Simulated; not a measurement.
# LiBH4 (P6_3mc): the gap up the ladder of methods

Aim: the gap of LiBH4 (P6_3mc) at several levels of theory on one structure, with the time that each takes.

Calculated with an electronic-structure code; density functionals, hybrids and G0W0, plane waves, PAW.

## 1. The starting structure

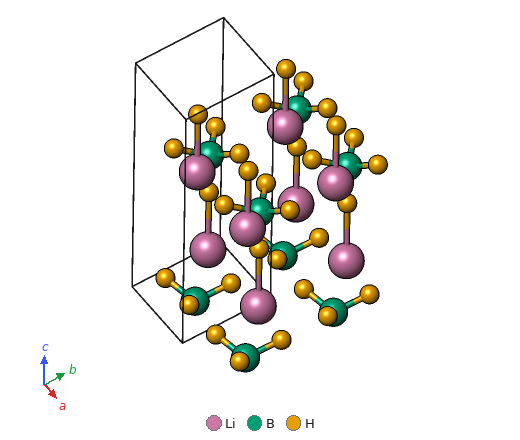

The cell as given, slightly off an axis (lithium pink, boron teal, hydrogen orange). 2×2×1 cells are drawn.

The cell and positions are those that the Materials Project relaxed with its own functionals (PBE, PBE+U or r2SCAN), kept fixed. The default PAW set here is soft_2. Its files were made with PBE.

## 2. LDA on the 6×6×4 mesh

This step: DFT, LDA, plane waves, PAW.

File input.yaml:

```yaml
crystal:
  lattice:
    - [4.2027826574, 0.0, 0.0]
    - [-2.1013913287, 3.6397165479, 0.0]
    - [0.0, 0.0, 7.42011763]
  atoms:
    - { symbol: Li, position: [0.33333333, 0.66666667, 0.11395377] }
    - { symbol: Li, position: [0.66666667, 0.33333333, 0.61395377] }
    - { symbol: B, position: [0.33333333, 0.66666667, 0.53559728] }
    - { symbol: B, position: [0.66666667, 0.33333333, 0.03559728] }
    - { symbol: H, position: [0.33333333, 0.66666667, 0.3712784] }
    - { symbol: H, position: [0.66666667, 0.33333333, 0.8712784] }
    - { symbol: H, position: [0.17516141, 0.35032282, 0.59138218] }
    - { symbol: H, position: [0.64967718, 0.82483859, 0.59138218] }
    - { symbol: H, position: [0.17516141, 0.82483859, 0.59138218] }
    - { symbol: H, position: [0.82483859, 0.64967718, 0.09138218] }
    - { symbol: H, position: [0.35032282, 0.17516141, 0.09138218] }
    - { symbol: H, position: [0.82483859, 0.17516141, 0.09138218] }
kpoints:
  mp_grid: { grid: [6, 6, 4] }
  band_path:
    path:
      - [0.0, 0.0, 0.0]
      - [0.5, 0.0, 0.0]
      - [0.3333333333, 0.3333333333, 0.0]
      - [0.0, 0.0, 0.5]
      - [0.5, 0.0, 0.5]
      - [0.3333333333, 0.3333333333, 0.5]
      - [0.0, -0.5, 0.25]
    npoints: 1
hamiltonian:
  xc: lda
scf:
  occupations: { method: fixed }
  n_extra_bands: 8
output:
  forces: true
  stress: true
  eigenvalues: true
```

The run is started by

```
$ dft run input.yaml --threads 3 --pin off --max-ram 64512MiB --backend cuda --events-out ev --progress --plain --runs-dir out --devices 1 --max-vram 24GiB  # rebuilt from the run's record
```

Numbers of over 12 decimals in the logs are rounded to 6 here.

The program printed:

```text
scf.n_extra_bands = 8 over 10 filled bands (N_el = 20.0): the run solves 18 bands
GPUs: using 1 of 1 available (devices: 1).
Engine: dft, x86_64-unknown-linux-gnu
Pseudopotentials: kind: paw
Pseudopotential: Li, paw, valence charge 3, recommended cutoff 420 eV (normal), Li.paw
Pseudopotential: B, paw, valence charge 3, recommended cutoff 420 eV (normal), B.paw
Pseudopotential: H, paw, valence charge 1, recommended cutoff 420 eV (normal), H.paw
Functional definition: SPW92
  exchange = slater_x
  correlation = pw_c
device memory: the entry about to start is reckoned to put 1.1 GiB on a device that reports 66.2 GiB free (of which the cap on the GPU budget leaves the run 24.0 GiB)
GPU FFT provider: cuFFT
GPU libraries: cuBLAS 13.8.2, cuFFT 12.4.0, cuSOLVER 12.3.4
Crystal: 12 atoms, lattice volume = 113.505 Å³
Basis set: ecut = 420 eV, 2191 PW (Γ)
Bands: 18, of which v1, the nominal top of the filled ones, is band 10 counted from 1 (9 counted from 0)
Symmetry: 12 space group operations
Space group: P63mc (ITA 186), of the structure as read, at distance tolerance 4.8e-5 Å
k-points: 21 of 144 (time reversal used)
Non-local potential: Li, projectors of the file, l = 0: 3, l = 1: 2, l = 2: 1
Non-local potential: B, projectors of the file, l = 0: 2, l = 1: 2, l = 2: 1
Non-local potential: H, projectors of the file, l = 0: 2, l = 1: 1
PAW form: soft (Blöchl's): semilocal exchange-correlation on the pseudo side does not see the compensation charge
PAW frozen core: B, regenerated for the run's functional, and the local potential with it (the file was generated under x = pbe(κ = 0.804, μ = 0.219515), c = pbe(β = 0.066725))
PAW one-centre angular grid: Li, 110 points (default); XC on 64 Gauss nodes
PAW one-centre angular grid: B, 110 points (default); XC on 64 Gauss nodes
PAW one-centre angular grid: H, 110 points (default); XC on 64 Gauss nodes
Initial density: superposition of atomic densities (neutral atoms: chi_scale 0, normalization atom), corrected by the library's trained network
Initial wavefunctions: pseudopotential atomic-orbital guess
GPU buffer pool allocated for 45000 grid points (all kernels)
GPU transforms: local potential and band sums: pruned to the plane-wave sphere, on 30×30×50
Functional: x = slater, c = lda
SCF iter   1: F=—  HF=-831.126007 eV  |F-HF|=—  |Δ(HF+E_count)|=         —  Δρ=1.14e-2  dr2=1.01e-1  ethr=1.77e-3  ⟨swp⟩=5.6  Hψ=1785  notcnv=0  defer=119
preconditioner: auto → Resta (q_TF=auto, 2.043 Å⁻¹)  ε∞=2.7  [insulator: Δε(μ)=6.257 eV  Ē_g=10.710 eV  n_scr=22 (ndim 8)  ℏωp=13.9 eV  f_vac=0.091  ε∞_Penn≈2.7]
SCF iter   2: F=—  HF=-831.091538 eV  |F-HF|=—  |Δ(HF+E_count)|=   3.45e-2  Δρ=5.12e-3  dr2=2.40e-2  ethr=5.04e-4  ⟨swp⟩=1.0  Hψ=546  notcnv=0  defer=88
SCF iter   3: F=—  HF=-831.082918 eV  |F-HF|=—  |Δ(HF+E_count)|=   8.62e-3  Δρ=5.90e-4  dr2=3.66e-4  ethr=1.20e-4  ⟨swp⟩=3.0  Hψ=590  notcnv=0  defer=124
SCF iter   4: F=—  HF=-831.083054 eV  |F-HF|=—  |Δ(HF+E_count)|=   1.36e-4  Δρ=1.86e-4  dr2=5.78e-5  ethr=1.83e-6  ⟨swp⟩=2.0  Hψ=504  notcnv=0  defer=124
SCF iter   5: F=—  HF=-831.083110 eV  |F-HF|=—  |Δ(HF+E_count)|=   5.59e-5  Δρ=4.28e-5  dr2=2.91e-6  ethr=2.89e-7  ⟨swp⟩=2.1  Hψ=505  notcnv=0  defer=42
SCF iter   6: F=—  HF=-831.083110 eV  |F-HF|=—  |Δ(HF+E_count)|=   8.29e-7  Δρ=6.98e-6  dr2=1.04e-7  ethr=1.45e-8  ⟨swp⟩=2.0  Hψ=504  notcnv=0  defer=42
SCF iter   7: F=-831.083111 eV  HF=-831.083111 eV  |F-HF|=1.29e-9  |Δ(HF+E_count)|=   2.12e-8  Δρ=1.11e-6  dr2=2.20e-9  ethr=5.00e-10  ⟨swp⟩=9.2  Hψ=2086  notcnv=0
SCF 1 converged in 7 iterations: F = -831.083111 eV  dr2 = 2.20e-9
[...]
device memory: the entry about to start is reckoned to put 1.1 GiB on a device that reports 66.6 GiB free (of which the cap on the GPU budget leaves the run 24.0 GiB)
NSCF: frozen V_eff on 7 k-points
SCF converged after 7 iterations
Free energy (F): -831.083111 eV
Harris-Foulkes:  -831.083111 eV  (|F-HF|=1.29e-9)
Internal energy: -831.083111 eV  (E = F + TS)
E sigma→0 (E₀):  -831.083111 eV
Fermi energy:    -3.016072 eV
--- Per-component energies (eV) ---
  E_band       = -264.657428
  E_kinetic    = 250.547832
  E_local      = -618.642761  (includes V_loc(G=0)·N_el)
  E_nonlocal   = -29.806845
  E_hartree    = 181.296235
  E_xc         = -154.878321
  E_vxc        = -194.740231  (∫ρ·V_xc dr)
  E_paw        = -186.442478  (= ΣΔE_a)
  E_vpaw       = -34.597726  (= ΣTr[D̂ρ^β])
  E_aug_tail   = -0.010055  (compensation charges beyond the density's cutoff)
  E_ewald      = -273.238385
  E_core_change = 0.091669  (= ΣΔE_core)
  E_smearing   = -0.000000  (= −TS)
  E_closure    = -0.000000  (closes the sum)
  Σ components = -831.083111   (vs F -831.083111, Δ=0.00e0)
--- Forces (eV/Å), atoms counted from 1 ---
  atom   1  Li    -0.00000000    -0.00000000    -0.02728343
  atom   2  Li     0.00000000     0.00000000    -0.02728343
  atom   3  B      0.00000000     0.00000000     0.02848895
  atom   4  B     -0.00000000    -0.00000000     0.02848895
  atom   5  H     -0.00000000     0.00000000    -0.08283202
  atom   6  H     -0.00000000    -0.00000000    -0.08283202
  atom   7  H      0.00000000    -0.10561093     0.02720368
  atom   8  H      0.09146175     0.05280546     0.02720368
  atom   9  H     -0.09146175     0.05280546     0.02720368
  atom  10  H      0.00000000     0.10561093     0.02720368
  atom  11  H     -0.09146175    -0.05280546     0.02720368
  atom  12  H      0.09146175    -0.05280546     0.02720368
  max |Σ_I F_I| component: 3.09e-5 eV/Å
--- Stress (GPa, compression-positive) ---
       -1.875329       0.000000       0.000000
        0.000000      -1.875329       0.000000
        0.000000       0.000000      -1.201724
  P = ⅓ Tr σ = -1.6508 GPa (-16.508 kbar)
--- Band table (eV; the first three rows and the last of 21) ---
  k-point 0: bands = [... 6 lower, -3.0424, -3.0424, -3.0161, -3.0161, 3.5192, 4.2052, 4.9066, 5.0103, ... 4 higher]
  k-point 1: bands = [... 6 lower, -3.0381, -3.0381, -3.0196, -3.0196, 3.7267, 4.1815, 4.9302, 5.0142, ... 4 higher]
  k-point 2: bands = [... 6 lower, -3.0285, -3.0285, -3.0285, -3.0285, 4.0558, 4.0558, 5.0585, 5.0585, ... 4 higher]
  k-point 20: bands = [... 6 lower, -4.1659, -4.1659, -3.3355, -3.3355, 4.3096, 4.3096, 5.1056, 5.1056, ... 4 higher]
```

It took 4.7 s on 1 × NVIDIA H100 80GB HBM3 (shared by 3 runs) with 3 threads of AMD EPYC 7R13 (Zen 3), shared host; peak memory 0.92 GiB.

Numbers from this step:

```yaml
pressure: -1.651 GPa
gap: 6.355 eV
valence_top_at: Γ
conduction_bottom_at: k = (0.000, -0.500, 0.250)
least_direct_gap: 6.535 eV
```

Over mesh and listed points the gap is 6.355 eV, from k = Γ to k = (0.000, -0.500, 0.250). The least direct gap found is 6.535 eV, at k = Γ.

## 3. PBE on the 6×6×4 mesh

Levels along a band path and on the mesh show where this functional puts the band edges.

This step: DFT, PBE, plane waves, PAW.

Changes to input.yaml since step 2:

```diff
@@ -22,14 +22,10 @@
     path:
-      - [0.0, 0.0, 0.0]
-      - [0.5, 0.0, 0.0]
-      - [0.3333333333, 0.3333333333, 0.0]
-      - [0.0, 0.0, 0.5]
-      - [0.5, 0.0, 0.5]
-      - [0.3333333333, 0.3333333333, 0.5]
-      - [0.0, -0.5, 0.25]
-    npoints: 1
+      - [[0.0, 0.0, 0.0], [0.4999999999996, 4.759106965887e-13, 0.0], [0.3333333333331, 0.333333333334, 0.0], [0.0, 0.0, 0.0], [0.0, 0.0, 0.5], [0.4999999999996, 4.759106965887e-13, 0.5], [0.3333333333331, 0.333333333334, 0.5], [0.0, 0.0, 0.5]]
+      - [[0.4999999999996, 4.759106965887e-13, 0.5], [0.4999999999996, 4.759106965887e-13, 0.0]]
+      - [[0.3333333333331, 0.333333333334, 0.5], [0.3333333333331, 0.333333333334, 0.0]]
+    npoints: 10
 hamiltonian:
-  xc: lda
+  xc: pbe
 scf:
-  occupations: { method: fixed }
+  occupations: { method: fermi_dirac, width: 0.02 }
   n_extra_bands: 8
@@ -39 +35,5 @@
   eigenvalues: true
+  write_density: true
+  write_potential: true
+  elf: true
+  volumetric_format: npy
```

The program printed:

```text
[...]
GPUs: using 1 of 1 available (devices: 1).
[...]
GPU FFT provider: cuFFT
GPU libraries: cuBLAS 13.8.2, cuFFT 12.4.0, cuSOLVER 12.3.4
Crystal: 12 atoms, lattice volume = 113.505 Å³
Basis set: ecut = 420 eV, 2191 PW (Γ), exchange–correlation on 60×60×100 points (8 copies of the dense FFT grid, shifted against one another)
Bands: 18, of which v1, the nominal top of the filled ones, is band 10 counted from 1 (9 counted from 0)
Symmetry: 12 space group operations
[...]
k-points: 21 of 144 (time reversal used)
[...]
GPU buffer pool allocated for 45000 grid points (all kernels)
[...]
SCF iter   1: F=—  HF=-851.887178 eV  |F-HF|=—  |Δ(HF+E_count)|=         —  Δρ=1.71e-3  dr2=3.24e-3  ethr=1.77e-3  ⟨swp⟩=7.3  Hψ=2434  notcnv=0
[...]
atom   7  H      0.00000000     0.00547811    -0.00251599
  atom   8  H     -0.00474418    -0.00273906    -0.00251599
  atom   9  H      0.00474418    -0.00273906    -0.00251599
  atom  10  H      0.00000000    -0.00547811    -0.00251599
  atom  11  H      0.00474418     0.00273906    -0.00251599
  atom  12  H     -0.00474418     0.00273906    -0.00251599
  max |Σ_I F_I| component: 1.00e-4 eV/Å
--- Stress (GPa, compression-positive) ---
       -0.153941      -0.000000       0.000000
        0.000000      -0.153941       0.000000
        0.000000       0.000000      -0.024729
  P = ⅓ Tr σ = -0.1109 GPa (-1.109 kbar)
--- Band table (eV; the first three rows and the last of 21) ---
  k-point 0: bands = [... 6 lower, -2.9469, -2.9469, -2.9247, -2.9247, 4.0045, 4.7128, 5.3721, 5.4455, ... 4 higher]
  k-point 1: bands = [... 6 lower, -2.9433, -2.9433, -2.9276, -2.9276, 4.2208, 4.6943, 5.3870, 5.4549, ... 4 higher]
  k-point 2: bands = [... 6 lower, -2.9352, -2.9352, -2.9352, -2.9352, 4.5719, 4.5719, 5.5106, 5.5106, ... 4 higher]
  k-point 20: bands = [... 6 lower, -4.0084, -4.0084, -3.2276, -3.2276, 4.8546, 4.8546, 5.6554, 5.6554, ... 4 higher]
[key lines of the parts left out:]
SCF converged after 6 iterations
Free energy (F): -851.888784 eV
Fermi energy:    0.478719 eV
```

Wall time 10 s (1 × NVIDIA H100 80GB HBM3 (shared by 3 runs) with 3 threads); peak memory 0.97 GiB.

Numbers from this step:

```yaml
pressure: -0.1109 GPa
filled_bands: 10
gap: 6.798 eV
valence_top_at: Γ
conduction_bottom_at: k = (0.000, -0.500, 0.250)
least_direct_gap: 6.929 eV
```

Over mesh and path the gap is 6.798 eV, from k = Γ to k = (0.000, -0.500, 0.250). The least direct gap found is 6.929 eV, at k = Γ. PBE against LDA: 6.798 − 6.355 = +0.443 eV, with the same mesh, files and cutoff, and both edges at the same k points.

## 4. r2SCAN on the 6×6×4 mesh

r2SCAN is a meta-GGA: it depends on the kinetic-energy density as well as on the density and its gradient.

This step: DFT, r2SCAN, plane waves, PAW.

Changes to input.yaml since step 3:

```diff
@@ -22,10 +22,14 @@
     path:
-      - [[0.0, 0.0, 0.0], [0.4999999999996, 4.759106965887e-13, 0.0], [0.3333333333331, 0.333333333334, 0.0], [0.0, 0.0, 0.0], [0.0, 0.0, 0.5], [0.4999999999996, 4.759106965887e-13, 0.5], [0.3333333333331, 0.333333333334, 0.5], [0.0, 0.0, 0.5]]
-      - [[0.4999999999996, 4.759106965887e-13, 0.5], [0.4999999999996, 4.759106965887e-13, 0.0]]
-      - [[0.3333333333331, 0.333333333334, 0.5], [0.3333333333331, 0.333333333334, 0.0]]
-    npoints: 10
+      - [0.0, 0.0, 0.0]
+      - [0.5, 0.0, 0.0]
+      - [0.3333333333, 0.3333333333, 0.0]
+      - [0.0, 0.0, 0.5]
+      - [0.5, 0.0, 0.5]
+      - [0.3333333333, 0.3333333333, 0.5]
+      - [0.0, -0.5, 0.25]
+    npoints: 1
 hamiltonian:
-  xc: pbe
+  xc: r2scan
 scf:
-  occupations: { method: fermi_dirac, width: 0.02 }
+  occupations: { method: fixed }
   n_extra_bands: 8
@@ -35,5 +39 @@
   eigenvalues: true
-  write_density: true
-  write_potential: true
-  elf: true
-  volumetric_format: npy
```

The program printed:

```text
[...]
GPUs: using 1 of 1 available (devices: 1).
[...]
GPU FFT provider: cuFFT
GPU libraries: cuBLAS 13.8.2, cuFFT 12.4.0, cuSOLVER 12.3.4
Crystal: 12 atoms, lattice volume = 113.505 Å³
Basis set: ecut = 500 eV, 2925 PW (Γ), exchange–correlation on 128×128×240 points (64 copies of the dense FFT grid, shifted against one another)
[...]
k-point 0: bands = [... 6 lower, -3.3005, -3.3005, -3.2793, -3.2793, 4.1704, 4.8401, 5.6362, 5.7923, ... 4 higher]
  k-point 1: bands = [... 6 lower, -3.2972, -3.2972, -3.2822, -3.2822, 4.3761, 4.8195, 5.6639, 5.8008, ... 4 higher]
  k-point 2: bands = [... 6 lower, -3.2893, -3.2893, -3.2893, -3.2893, 4.7001, 4.7001, 5.8595, 5.8595, ... 4 higher]
  k-point 20: bands = [... 6 lower, -4.3829, -4.3829, -3.5852, -3.5852, 4.9822, 4.9822, 5.7815, 5.7815, ... 4 higher]
[key lines of the parts left out:]
SCF converged after 6 iterations
Free energy (F): -854.990811 eV
Fermi energy:    -3.279336 eV
P = ⅓ Tr σ = -1.0069 GPa (-10.069 kbar)
```

It took 5.3 s on 1 × NVIDIA H100 80GB HBM3 (shared by 3 runs) with 3 threads; peak memory 1.1 GiB.

Numbers from this step:

- pressure: -1.007 GPa
- gap: 7.233 eV
- valence top at: Γ
- conduction bottom at: k = (0.000, -0.500, 0.250)
- least direct gap: 7.450 eV

Over mesh and listed points the gap is 7.233 eV, from k = Γ to k = (0.000, -0.500, 0.250). The least direct gap found is 7.450 eV, at k = Γ. r2SCAN against PBE: 7.233 − 6.798 = +0.435 eV. The runs also differ in plane-wave cutoff (420 eV and 500 eV), so how much of this comes from the functional alone is not known.

## 5. HSE06 on the 6×6×2 mesh

HSE06 mixes in a quarter of exact exchange at short range.

This step: DFT, HSE06, plane waves, PAW.

Changes to input.yaml since step 4:

```diff
@@ -19,3 +19,3 @@
 kpoints:
-  mp_grid: { grid: [6, 6, 4] }
+  mp_grid: { grid: [6, 6, 2] }
   band_path:
@@ -31,3 +31,3 @@
 hamiltonian:
-  xc: r2scan
+  xc: hse06
 scf:
```

The program printed:

```text
[...]
--- Band table (eV; the first three rows and the last of 14) ---
  k-point 0: bands = [... 6 lower, -3.8636, -3.8636, -3.8439, -3.8439, 4.4117, 5.0774, 5.8614, 5.9353, ... 4 higher]
  k-point 1: bands = [... 6 lower, -3.8533, -3.8533, -3.8533, -3.8533, 4.9428, 4.9428, 6.0004, 6.0004, ... 4 higher]
  k-point 2: bands = [... 6 lower, -4.2962, -4.0537, -4.0439, -3.9211, 4.7231, 5.0612, 5.8175, 6.0212, ... 4 higher]
  k-point 13: bands = [... 6 lower, -5.0054, -5.0054, -4.1643, -4.1643, 5.2251, 5.2251, 6.0591, 6.0591, ... 4 higher]
[key lines of the parts left out:]
Free energy (F): -852.621875 eV
Fermi energy:    -3.843871 eV
P = ⅓ Tr σ = -0.8003 GPa (-8.003 kbar)
```

Wall time 25 s (1 × NVIDIA H100 80GB HBM3 (shared by 3 runs) with 3 threads); peak memory 1.9 GiB.

Numbers from this step:

- gap: 8.052 eV
- valence top at: Γ
- conduction bottom at: k = (0.000, -0.500, 0.250)
- least direct gap: 8.256 eV
- exact-exchange fraction: 0.25

Over mesh and listed points the gap is 8.052 eV, from k = Γ to k = (0.000, -0.500, 0.250). The least direct gap found is 8.256 eV, at k = Γ. On the 6×6×2 mesh alone the same run gives 8.079 eV, so that mesh misses an edge of HSE06: 8.079 − 8.052 = +0.027 eV. HSE06 against PBE: 8.052 − 6.798 = +1.254 eV. The runs also differ in mesh (6×6×4 and 6×6×2), so how much of this comes from the functional alone is not known. The program's warnings for this run: stress exchange threshold loose; stress scf threshold loose.

## 6. PBE0 on the 6×6×2 mesh

PBE0 mixes in a quarter of exact exchange at all distances.

This step: DFT, PBE0, plane waves, PAW.

Changes to input.yaml since step 5:

```diff
@@ -31,3 +31,3 @@
 hamiltonian:
-  xc: hse06
+  xc: pbe0
 scf:
```

The program printed:

```text
[...]
GPUs: using 1 of 1 available (devices: 1).
[...]
GPU FFT provider: cuFFT
GPU libraries: cuBLAS 13.8.2, cuFFT 12.4.0, cuSOLVER 12.3.4
Crystal: 12 atoms, lattice volume = 113.505 Å³
Basis set: ecut = 420 eV, 2191 PW (Γ), exchange–correlation on 60×60×100 points (8 copies of the dense FFT grid, shifted against one another)
[...]
--- Band table (eV; the first three rows and the last of 14) ---
  k-point 0: bands = [... 6 lower, -4.2611, -4.2611, -4.2406, -4.2406, 4.7665, 5.4369, 6.2262, 6.3028, ... 4 higher]
  k-point 1: bands = [... 6 lower, -4.2504, -4.2504, -4.2504, -4.2504, 5.3019, 5.3019, 6.3673, 6.3673, ... 4 higher]
  k-point 2: bands = [... 6 lower, -4.7005, -4.4542, -4.4445, -4.3194, 5.0809, 5.4239, 6.1826, 6.3865, ... 4 higher]
  k-point 13: bands = [... 6 lower, -5.4226, -5.4226, -4.5675, -4.5675, 5.5852, 5.5852, 6.4230, 6.4230, ... 4 higher]
[key lines of the parts left out:]
Free energy (F): -852.827286 eV
Fermi energy:    -4.240561 eV
P = ⅓ Tr σ = -0.8086 GPa (-8.086 kbar)
```

The job ended after 18 s (1 × NVIDIA H100 80GB HBM3 (shared by 3 runs) with 3 threads; peak memory 1.9 GiB; 31 s of CPU time).

Numbers from this step:

| Item | Value |
| --- | --- |
| gap | 8.804 eV |
| valence top at | Γ |
| conduction bottom at | k = (0.000, -0.500, 0.250) |
| least direct gap | 9.007 eV |
| exact-exchange fraction | 0.25 |

Over mesh and listed points the gap is 8.804 eV, from k = Γ to k = (0.000, -0.500, 0.250). The least direct gap found is 9.007 eV, at k = Γ. On the 6×6×2 mesh alone the same run gives 8.832 eV, so that mesh misses an edge of PBE0: 8.832 − 8.804 = +0.028 eV. PBE0 against HSE06: 8.804 − 8.052 = +0.752 eV, with the same mesh, files and cutoff, and both edges at the same k points. The program's warnings for this run: stress exchange threshold loose; stress scf threshold loose.

(Continued in part 2 of 2.)

[Paths, hosts, dates, memory and timing lines, banners, echoed tables and standing remarks are left out of the program output.]

[Logs are printed without paths, hosts, clocks, repeated set-up lines and the standing remarks that a program may print on its own settings, such as how far it seeks lower states.]

[Runs of the session that timed out or met a known fault of the program may be left out.]

[Cells called generated may have been cut or substituted from an entry of the Crystallography Open Database or the Materials Project.]

[Hosts, paths, dates, database ids (printed as entryN), source tags and the programs' standing remarks are cut or masked in the printed files.]

[Where an RPA ε∞ is given, it is that of the G0W0 mesh and is not shown converged in it. Names of k-points follow the symmetry that the program found, which can be lower than the space group named. Band edges on a path are those of the sampled points; other points can move an edge, and change direct to indirect where valleys lie close.]

[Hybrid gaps are those of their k-mesh and are not shown converged in it.]
